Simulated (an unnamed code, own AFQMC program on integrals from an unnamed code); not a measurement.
# CHGe+ (singlet): AFQMC on the coupled-cluster ladder, cc-pVDZ

Aim: compute CHGe+ (singlet) with auxiliary-field quantum Monte Carlo on the same integrals as coupled cluster, and set the energies side by side.

Program: unnamed code, Gaussian basis, and an in-house AFQMC program on its integrals; all values are calculated. Level of theory: cc-pVDZ, frozen cores. These are calculated values, not measurements.

The runs, in order: PBE (unrestricted); CCSD(T) on RHF; r2SCAN (unrestricted); PBE0 (unrestricted); B3LYP (unrestricted); CCSDT(Q) on RHF; wB97M-V (unrestricted); B2PLYP (unrestricted); CCSDTQ on RHF; CCSD(T) on RHF; Free-projection AFQMC, CISD trial on RHF; Free-projection AFQMC, CID trial on RHF; UHF; CCSD(T) on UHF; CCSDT(Q) on UHF; CCSDTQ on UHF; Phaseless AFQMC, CISD trial on UHF; Free-projection AFQMC, CISD trial on UHF; Free-projection AFQMC, CID trial on UHF.

5 further runs of the same task are left out: 5 that didn't finish.

## Step 1: The system

The geometry is a PBE0/def2-TZVP stationary point (not a proven minimum) of the parent state, kept for this charge and spin. No spin-orbit coupling is included. The filled d shell of Ge may be among the frozen orbitals whatever the setting's name suggests; the logs give the count.

3 atoms, charge 1, spin multiplicity 1.

Atoms are counted from 1 here; the program's logs count them from 0.

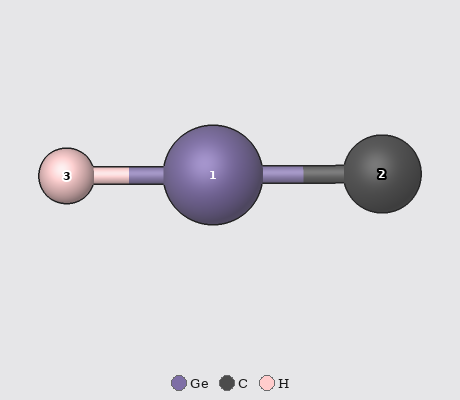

The geometry (germanium purple, carbon dark grey, hydrogen pink); atoms are numbered from 1 in the order of the file.

## Step 2: PBE (unrestricted)

in.yaml reads:

```yaml
crystal:
  periodic: [false, false, false]
  atoms:
    - {symbol: Ge, position_ang: [0.000000, 0.000000, 0.080265]}
    - {symbol: C, position_ang: [0.000000, 0.000000, -1.701841]}
    - {symbol: H, position_ang: [0.000000, 0.000000, 1.621576]}
basis:
  gaussian: {orbitals: cc-pVDZ}
total_charge: 1
magnetization: {spin_polarized: true, initial_magnetization: 0}
hamiltonian: {xc: {name: PBE}}
output: {orbitals: {seedname: orbitals}}
```

Command:

```bash
> dft run in.yaml --threads 1 --pin off --events-out ev --progress --plain --max-ram 5120MiB --backend cpu
```

Log:

```text
Functional definition: PBE
  name "PBE"
  cite "Perdew, Burke & Ernzerhof, Phys. Rev. Lett. 77, 3865 (1996) doi:10.1103/PhysRevLett.77.3865"
  parent pbe
  parameter kappa = 0.804
  parameter beta = 0.06672455060314922
  exchange = pbe_x(kappa = kappa, mu = beta*pi^2/3)
  correlation = pbe_c(beta = beta)
504 factors; integrals over basis functions are off by at most 1.1e-3 eV
mean field evaluation 1: about -57533.2110 eV, gradient 3.9e1 eV
mean field evaluation 2: about -57456.7542 eV, gradient 7.8e1 eV
mean field evaluation 4: about -57544.0907 eV, gradient 7.4e0 eV
mean field evaluation 8: about -57544.4638 eV, gradient 1.6e0 eV
mean field evaluation 16: about -57544.4785 eV, gradient 1.4e-5 eV
mean field evaluation 32: about -57544.7395 eV, gradient 3.7e-1 eV
mean field evaluation 64: about -57545.3640 eV, gradient 1.4e-5 eV
mean field evaluation 96: about -57545.3640 eV, gradient 1.0e-4 eV
mean field evaluation 128: about -57544.3596 eV, gradient 5.9e0 eV
mean field -57545.36399589 eV, -2114.7531212003 hartree, gradient 7.9e-6 eV, S^2 1.003081; 12 other end points of the search recorded, 0 dependent functions left out
reference -57545.36402361 eV, -2114.7531222191 hartree; 19, 19 occupied and 27, 27 virtual orbitals, 504 factors
Total energy: -57545.36402361 eV, -2114.7531222191 hartree
```

It took 5.5 s on 1 thread of AMD EPYC 7R13 (Zen 3), shared host; peak memory 1.5 GiB.

From the report: ⟨S²⟩ of the determinant 1.003 (pure singlet: 0.00). The determinant is far from a pure spin state, so its energy mixes those of several spin states (harmless only where they are near-degenerate, as at dissociation).

## Step 3: CCSD(T) on RHF

in.yaml: that of step 2 with these lines changed.

```diff
@@ -9,4 +9,3 @@
 total_charge: 1
-magnetization: {spin_polarized: true, initial_magnetization: 0}
-hamiltonian: {xc: {name: PBE}}
-output: {orbitals: {seedname: orbitals}}
+magnetization: {spin_polarized: false}
+correlation: {method: ccsd_t, electrons: outside_noble_gas, hamiltonian_folder: ham}
```

Command:

```bash
> dft run in.yaml --threads 1 --pin off --events-out ev --progress --plain --max-ram 15360MiB --backend cuda --devices 0, --max-vram 18GiB
```

Log, cut to the lines that bear on the results:

```text
Functional definition: HF
  name "HF"
  cite "Fock, Z. Phys. 61, 126 (1930) doi:10.1007/BF01340294"
  parent pbe
[...]
504 factors; integrals over basis functions are off by at most 1.1e-3 eV
[...]
mean field -57503.77850708 eV, -2113.2248826742 hartree, gradient 2.5e-6 eV, S^2 0.000000; 6 other end points of the search recorded, 0 dependent functions left out; unrestricted orbitals would lower it
determinant -57503.77850708 eV, -2113.2248826742 hartree, with singles and doubles -57509.40242273 eV, -2113.4315577622 hartree
determinant -57499.81809681 eV, -2113.0793402813 hartree, with singles and doubles -57506.54361797 eV, -2113.3264986251 hartree
unrestricted determinant -57504.83380923 eV, -2113.2636643129 hartree, S^2 1.0080
15 core orbitals not correlated: weight in the atoms' cores, before any rotation towards them, 0.999 or more for the frozen orbitals, at most 0.001 for the correlated occupied ones
reference -57503.77850708 eV, -2113.2248826742 hartree; 4, 4 occupied and 27, 27 virtual orbitals, 504 factors
second order -4.60596104 eV of doubles, -0.00000000 eV of singles
cycle   1  -5.62408343 eV  change   -1.7e-4 eV  update   3.5e-3
[...]
cycle  10  -5.62653103 eV  change    2.5e-6 eV  update   4.4e-6
perturbative correction -0.28373862 eV, -0.0104272019 hartree
Total energy: -57509.68877673 eV, -2113.4420810778 hartree
```

Wall time 11 s (1 × NVIDIA H100 80GB HBM3 with 1 thread of AMD EPYC 7R13 (Zen 3), shared host); peak host memory 1.5 GiB.

From the report: correlation -5.9103 eV; T1 0.025; largest double amplitude 0.17.

This run also writes the integrals to the folder ham.

## Step 4: r2SCAN (unrestricted)

in.yaml: that of step 3 with these lines changed.

```diff
@@ -9,3 +9,3 @@
 total_charge: 1
-magnetization: {spin_polarized: false}
-correlation: {method: ccsd_t, electrons: outside_noble_gas, hamiltonian_folder: ham}
+magnetization: {spin_polarized: true, initial_magnetization: 0}
+hamiltonian: {xc: {name: r2SCAN}}
```

Command:

```bash
> dft run in.yaml --threads 1 --pin off --events-out ev --progress --plain --max-ram 5120MiB --backend cpu
```

Log, cut to the lines that bear on the results:

```text
Functional definition: r2SCAN
  name "r2SCAN"
  cite "Furness, Kaplan, Ning, Perdew & Sun, J. Phys. Chem. Lett. 11, 8208 (2020) doi:10.1021/acs.jpclett.0c02405"
  cite "Furness, Kaplan, Ning, Perdew & Sun, J. Phys. Chem. Lett. 11, 9248 (2020) doi:10.1021/acs.jpclett.0c03077"
  parent r2scan
[...]
504 factors; integrals over basis functions are off by at most 1.1e-3 eV
[...]
mean field -57554.29049890 eV, -2115.0811641353 hartree, gradient 5.4e-5 eV, S^2 1.006823; 6 other end points of the search recorded, 0 dependent functions left out
reference -57554.29050792 eV, -2115.0811644668 hartree; 19, 19 occupied and 27, 27 virtual orbitals, 504 factors
Total energy: -57554.29050792 eV, -2115.0811644668 hartree
```

It took 5.5 s on 1 thread of AMD EPYC 7R13 (Zen 3), shared host; peak memory 1.5 GiB.

From the report: ⟨S²⟩ of the determinant 1.007 (pure singlet: 0.00). The determinant is far from a pure spin state, so its energy mixes those of several spin states (harmless only where they are near-degenerate, as at dissociation).

## Step 5: PBE0 (unrestricted)

in.yaml: that of step 4 with these lines changed.

```diff
@@ -10,2 +10,3 @@
 magnetization: {spin_polarized: true, initial_magnetization: 0}
-hamiltonian: {xc: {name: r2SCAN}}
+hamiltonian: {xc: {name: PBE0}}
+output: {orbitals: {seedname: orbitals}}
```

Launched as before.

Log, cut to the lines that bear on the results:

```text
Functional definition: PBE0
  name "PBE0"
  cite "Adamo & Barone, J. Chem. Phys. 110, 6158 (1999) doi:10.1063/1.478522"
  cite "Perdew, Burke & Ernzerhof, Phys. Rev. Lett. 77, 3865 (1996) doi:10.1103/PhysRevLett.77.3865"
  parent pbe
[...]
504 factors; integrals over basis functions are off by at most 1.1e-3 eV
[...]
mean field -57546.67807906 eV, -2114.8014128661 hartree, gradient 8.1e-6 eV, S^2 1.003861; 7 other end points of the search recorded, 0 dependent functions left out
reference -57546.67809966 eV, -2114.8014136230 hartree; 19, 19 occupied and 27, 27 virtual orbitals, 504 factors
Total energy: -57546.67809966 eV, -2114.8014136230 hartree
```

Wall time 4.1 s (1 thread of AMD EPYC 7R13 (Zen 3), shared host); peak memory 1.5 GiB.

From the report: ⟨S²⟩ of the determinant 1.004 (pure singlet: 0.00). The determinant is far from a pure spin state, so its energy mixes those of several spin states (harmless only where they are near-degenerate, as at dissociation).

## Step 6: B3LYP (unrestricted)

in.yaml: that of step 5 with these lines changed.

```diff
@@ -10,3 +10,2 @@
 magnetization: {spin_polarized: true, initial_magnetization: 0}
-hamiltonian: {xc: {name: PBE0}}
-output: {orbitals: {seedname: orbitals}}
+hamiltonian: {xc: {name: B3LYP}}
```

The command is unchanged.

Log, cut to the lines that bear on the results:

```text
Functional definition: B3LYP
  name "B3LYP"
  cite "Stephens, Devlin, Chabalowski & Frisch, J. Phys. Chem. 98, 11623 (1994) doi:10.1021/j100096a001"
  cite "Becke, Phys. Rev. A 38, 3098 (1988) doi:10.1103/PhysRevA.38.3098"
  cite "Lee, Yang & Parr, Phys. Rev. B 37, 785 (1988) doi:10.1103/PhysRevB.37.785"
  cite "Vosko, Wilk & Nusair, Can. J. Phys. 58, 1200 (1980) doi:10.1139/p80-159"
[...]
504 factors; integrals over basis functions are off by at most 1.1e-3 eV
[...]
mean field -57556.48775686 eV, -2115.1619118760 hartree, gradient 8.7e-6 eV, S^2 1.002827; 8 other end points of the search recorded, 0 dependent functions left out
reference -57556.48793718 eV, -2115.1619185025 hartree; 19, 19 occupied and 27, 27 virtual orbitals, 504 factors
Total energy: -57556.48793718 eV, -2115.1619185025 hartree
```

Wall time 4.4 s (1 thread of AMD EPYC 7R13 (Zen 3), shared host); peak memory 1.5 GiB.

From the report: ⟨S²⟩ of the determinant 1.003 (pure singlet: 0.00). The determinant is far from a pure spin state, so its energy mixes those of several spin states (harmless only where they are near-degenerate, as at dissociation).

## Step 7: CCSDT(Q) on RHF

in.yaml: that of step 6 with these lines changed.

```diff
@@ -9,3 +9,3 @@
 total_charge: 1
-magnetization: {spin_polarized: true, initial_magnetization: 0}
-hamiltonian: {xc: {name: B3LYP}}
+magnetization: {spin_polarized: false}
+correlation: {method: ccsdt_q, electrons: outside_noble_gas}
```

Command:

```bash
> dft run in.yaml --threads 1 --pin off --events-out ev --progress --plain --max-ram 15360MiB --backend cuda --devices 0, --max-vram 18GiB
```

Log, cut to the lines that bear on the results:

```text
Functional definition: HF
  name "HF"
  cite "Fock, Z. Phys. 61, 126 (1930) doi:10.1007/BF01340294"
  parent pbe
[...]
866 factors; integrals over basis functions are off by at most 2.4e-7 eV
[...]
mean field -57503.77860662 eV, -2113.2248863321 hartree, gradient 4.8e-6 eV, S^2 0.000000; 6 other end points of the search recorded, 0 dependent functions left out; unrestricted orbitals would lower it
[...]
determinant -57503.77860662 eV, -2113.2248863321 hartree, with singles and doubles -57509.40254030 eV, -2113.4315620829 hartree
determinant -57499.81823143 eV, -2113.0793452285 hartree, with singles and doubles -57506.54378302 eV, -2113.3265046905 hartree
unrestricted determinant -57504.83392039 eV, -2113.2636683979 hartree, S^2 1.0080
15 core orbitals not correlated: weight in the atoms' cores, before any rotation towards them, 0.999 or more for the frozen orbitals, at most 0.001 for the correlated occupied ones
reference -57503.77860662 eV, -2113.2248863321 hartree; 4, 4 occupied and 27, 27 virtual orbitals, 866 factors
second order -4.60599912 eV of doubles, -0.00000000 eV of singles
cycle   1  -5.15810229 eV  change   -5.5e-1 eV  update   1.1e-1
[...]
cycle  30  -5.99309893 eV  change    6.2e-7 eV  update   3.1e-7
perturbative correction -0.08052177 eV, -0.0029591206 hartree
Total energy: -57509.85222732 eV, -2113.4480877762 hartree
```

It took 18 s on 1 × NVIDIA H100 80GB HBM3 with 1 thread of AMD EPYC 7R13 (Zen 3), shared host; peak host memory 1.5 GiB.

From the report: correlation -6.0736 eV; T1 0.027; largest double amplitude 0.47.

## Step 8: wB97M-V (unrestricted)

in.yaml: that of step 7 with these lines changed.

```diff
@@ -9,3 +9,4 @@
 total_charge: 1
-magnetization: {spin_polarized: false}
-correlation: {method: ccsdt_q, electrons: outside_noble_gas}
+magnetization: {spin_polarized: true, initial_magnetization: 0}
+hamiltonian: {xc: {name: wB97M-V}}
+output: {orbitals: {seedname: orbitals}}
```

Command:

```bash
> dft run in.yaml --threads 1 --pin off --events-out ev --progress --plain --max-ram 5120MiB --backend cpu
```

Log, cut to the lines that bear on the results:

```text
Functional definition: wB97M-V
  name "wB97M-V"
  cite "Mardirossian & Head-Gordon, J. Chem. Phys. 144, 214110 (2016) doi:10.1063/1.4952647"
  cite "Becke, J. Chem. Phys. 107, 8554 (1997) doi:10.1063/1.475007"
  cite "Vydrov & Van Voorhis, J. Chem. Phys. 133, 244103 (2010) doi:10.1063/1.3521275"
  # Of w^i u^j: cxij and so on, Table III.
[...]
  gx(w, u) = 1 - cx + cx01*u + cx10*w
  gss(w, u) = css00 + css04*u^4 + css10*w + css20*w^2 + css43*w^4*u^3
  gos(w, u) = cos00 + cos10*w + (cos20 + cos21*u)*w^2 + (cos60 + cos61*u)*w^6
[...]
      + integral(e_c_pw_mod_opposite_spin*gos(b97_w_opposite, b97_u_opposite)) + vv10(b, c)
504 factors; integrals over basis functions are off by at most 1.1e-3 eV
141 factors; integrals over basis functions are off by at most 9.0e-6 eV
[...]
mean field -57551.48402509 eV, -2114.9780281252 hartree, gradient 1.5e-5 eV, S^2 1.001500; 9 other end points of the search recorded, 0 dependent functions left out
reference -57551.48405487 eV, -2114.9780292195 hartree; 19, 19 occupied and 27, 27 virtual orbitals, 504 factors
Total energy: -57551.48405487 eV, -2114.9780292195 hartree
```

It took 14 s on 1 thread of AMD EPYC 7R13 (Zen 3), shared host; peak memory 1.5 GiB.

From the report: ⟨S²⟩ of the determinant 1.002 (pure singlet: 0.00). The determinant is far from a pure spin state, so its energy mixes those of several spin states (harmless only where they are near-degenerate, as at dissociation).

## Step 9: B2PLYP (unrestricted)

in.yaml: that of step 8 with these lines changed.

```diff
@@ -10,3 +10,3 @@
 magnetization: {spin_polarized: true, initial_magnetization: 0}
-hamiltonian: {xc: {name: wB97M-V}}
-output: {orbitals: {seedname: orbitals}}
+hamiltonian: {xc: {name: B2PLYP}}
+correlation: {electrons: outside_noble_gas}
```

Launched as before.

Log, cut to the lines that bear on the results:

```text
Functional definition: B2PLYP
  name "B2PLYP"
  cite "Grimme, J. Chem. Phys. 124, 034108 (2006) doi:10.1063/1.2148954"
  cite "Becke, Phys. Rev. A 38, 3098 (1988) doi:10.1103/PhysRevA.38.3098"
  cite "Lee, Yang & Parr, Phys. Rev. B 37, 785 (1988) doi:10.1103/PhysRevB.37.785"
[...]
504 factors; integrals over basis functions are off by at most 1.1e-3 eV
[...]
mean field -57541.22380684 eV, -2114.6009720592 hartree, gradient 2.3e-6 eV, S^2 1.004495; 9 other end points of the search recorded, 0 dependent functions left out
15 core orbitals not correlated: weight in the atoms' cores, before any rotation towards them, 0.997 or more for the frozen orbitals, at most 0.002 for the correlated occupied ones
reference -57541.22391985 eV, -2114.6009762119 hartree; 4, 4 occupied and 27, 27 virtual orbitals, 504 factors
second order -5.68247563 eV of doubles, -0.00000000 eV of singles
Total energy: -57542.75818827 eV, -2114.6573595364 hartree
```

Wall time 4.5 s (1 thread of AMD EPYC 7R13 (Zen 3), shared host); peak memory 1.5 GiB.

From the report: ⟨S²⟩ of the determinant 1.004 (pure singlet: 0.00). The determinant is far from a pure spin state, so its energy mixes those of several spin states (harmless only where they are near-degenerate, as at dissociation).

## Step 10: CCSDTQ on RHF

in.yaml: that of step 9 with these lines changed.

```diff
@@ -9,4 +9,3 @@
 total_charge: 1
-magnetization: {spin_polarized: true, initial_magnetization: 0}
-hamiltonian: {xc: {name: B2PLYP}}
-correlation: {electrons: outside_noble_gas}
+magnetization: {spin_polarized: false}
+correlation: {method: ccsdtq, electrons: outside_noble_gas}
```

Command:

```bash
> dft run in.yaml --threads 1 --pin off --events-out ev --progress --plain --max-ram 15360MiB --backend cuda --devices 0, --max-vram 18GiB
```

Log, cut to the lines that bear on the results:

```text
Functional definition: HF
  name "HF"
  cite "Fock, Z. Phys. 61, 126 (1930) doi:10.1007/BF01340294"
  parent pbe
[...]
866 factors; integrals over basis functions are off by at most 2.4e-7 eV
[...]
mean field -57503.77860662 eV, -2113.2248863321 hartree, gradient 4.8e-6 eV, S^2 0.000000; 6 other end points of the search recorded, 0 dependent functions left out; unrestricted orbitals would lower it
[...]
determinant -57503.77860662 eV, -2113.2248863321 hartree, with singles and doubles -57509.40254030 eV, -2113.4315620829 hartree
determinant -57499.81823143 eV, -2113.0793452285 hartree, with singles and doubles -57506.54378302 eV, -2113.3265046905 hartree
unrestricted determinant -57504.83392039 eV, -2113.2636683979 hartree, S^2 1.0080
15 core orbitals not correlated: weight in the atoms' cores, before any rotation towards them, 0.999 or more for the frozen orbitals, at most 0.001 for the correlated occupied ones
reference -57503.77860662 eV, -2113.2248863321 hartree; 4, 4 occupied and 27, 27 virtual orbitals, 866 factors
second order -4.60599912 eV of doubles, -0.00000000 eV of singles
cycle   1  -5.15810229 eV  change   -5.5e-1 eV  update   1.1e-1
[...]
cycle  39  -6.10003280 eV  change    4.4e-8 eV  update   2.0e-7
WARN: these amplitudes may be one of several solutions (largest doubles amplitude 0.85, level shift 0.00 eV)
Total energy: -57509.87863941 eV, -2113.4490584026 hartree
```

Run time: 24 s. Hardware: 1 × NVIDIA H100 80GB HBM3 with 1 thread of AMD EPYC 7R13 (Zen 3), shared host; peak host memory 1.5 GiB.

From the report: correlation -6.1000 eV; T1 0.027; largest double amplitude 0.85. The report flags that the cluster equations may have other roots.

## Step 11: CCSD(T) on RHF

in.yaml: that of step 10 with these lines changed.

```diff
@@ -7,5 +7,5 @@
 basis:
-  gaussian: {orbitals: cc-pVDZ}
+  gaussian: {orbitals: def2-TZVPP}
 total_charge: 1
 magnetization: {spin_polarized: false}
-correlation: {method: ccsdtq, electrons: outside_noble_gas}
+correlation: {method: ccsd_t, electrons: outside_noble_gas}
```

The command is unchanged.

Log, cut to the lines that bear on the results:

```text
Functional definition: HF
  name "HF"
  cite "Fock, Z. Phys. 61, 126 (1930) doi:10.1007/BF01340294"
  parent pbe
[...]
594 factors; integrals over basis functions are off by at most 1.3e-3 eV
[...]
mean field -57504.88330066 eV, -2113.2654830895 hartree, gradient 3.0e-6 eV, S^2 0.000000; 8 other end points of the search recorded, 0 dependent functions left out; unrestricted orbitals would lower it
determinant -57504.88330066 eV, -2113.2654830895 hartree, with singles and doubles -57511.44034631 eV, -2113.5064500726 hartree
determinant -57501.00983060 eV, -2113.1231356904 hartree, with singles and doubles -57508.78519750 eV, -2113.4088751535 hartree
unrestricted determinant -57505.98815386 eV, -2113.3060856957 hartree, S^2 1.0119
15 core orbitals not correlated: weight in the atoms' cores, before any rotation towards them, 0.998 or more for the frozen orbitals, at most 0.001 for the correlated occupied ones
reference -57504.88330066 eV, -2113.2654830895 hartree; 4, 4 occupied and 74, 74 virtual orbitals, 594 factors
second order -5.51033446 eV of doubles, -0.00000000 eV of singles
cycle   1  -6.39985848 eV  change   -3.3e-1 eV  update   2.8e-2
[...]
cycle  12  -6.42651881 eV  change    3.7e-7 eV  update   6.8e-6
perturbative correction -0.37219743 eV, -0.0136780034 hartree
Total energy: -57511.68201691 eV, -2113.5153313032 hartree
```

It took 12 s on 1 × NVIDIA H100 80GB HBM3 with 1 thread of AMD EPYC 7R13 (Zen 3), shared host; peak host memory 1.5 GiB.

From the report: correlation -6.7987 eV; T1 0.024; largest double amplitude 0.15.

## Step 12: Free-projection AFQMC, CISD trial on RHF (settings varied)

It reads the integrals that the CCSD(T) run on this determinant wrote.

Command:

```bash
> afqmc ham --method free --trial cisd --walkers 50 --time-step 0.05 --max-blocks 120 --target-error 0.00068 --factor-cut 1e-05 --seed 3767 --times 0.0,0.5,1.0,2.0,3.0,4.0 --taylor-order 4
```

Log:

```text
orbitals 31  electrons 4 4  factors 237 of 504
reference energy -2113.22488267 Eh
CCSD correlation -0.20677112 Eh in 16 cycles, weight of the determinant in the CISD state 0.8384
repeat  energy at the last time / Eh  error
    10  -2113.447732  0.002496
    20  -2113.447843  0.001783
    30  -2113.446861  0.001381
    40  -2113.445327  0.001260
    50  -2113.445442  0.001127
    60  -2113.445997  0.001076
    70  -2113.445885  0.000972
    80  -2113.445611  0.000906
    90  -2113.445969  0.000885
   100  -2113.445856  0.000813
   110  -2113.445617  0.000750
   120  -2113.445441  0.000743
time / (1/Eh)  energy / Eh  error  mean overlap
  0.00  -2113.431824  0.000299  1.1942
  0.50  -2113.439377  0.000365  1.1898
  1.00  -2113.442241  0.000356  1.1898
  2.00  -2113.443834  0.000383  1.2047
  3.00  -2113.444111  0.000582  1.1955
  4.00  -2113.445441  0.000743  1.1992
energy -2113.445441 +/- 0.000743 Eh
```

Energy -57509.7802 ± 0.0202 eV. Caveats: remainder of the start not in the error.

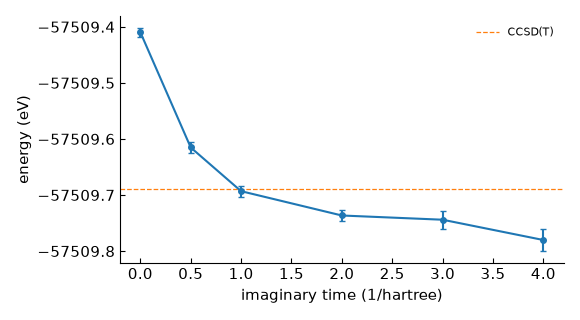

Energy against projection time, with error bars.

[end of part 1 of 2]
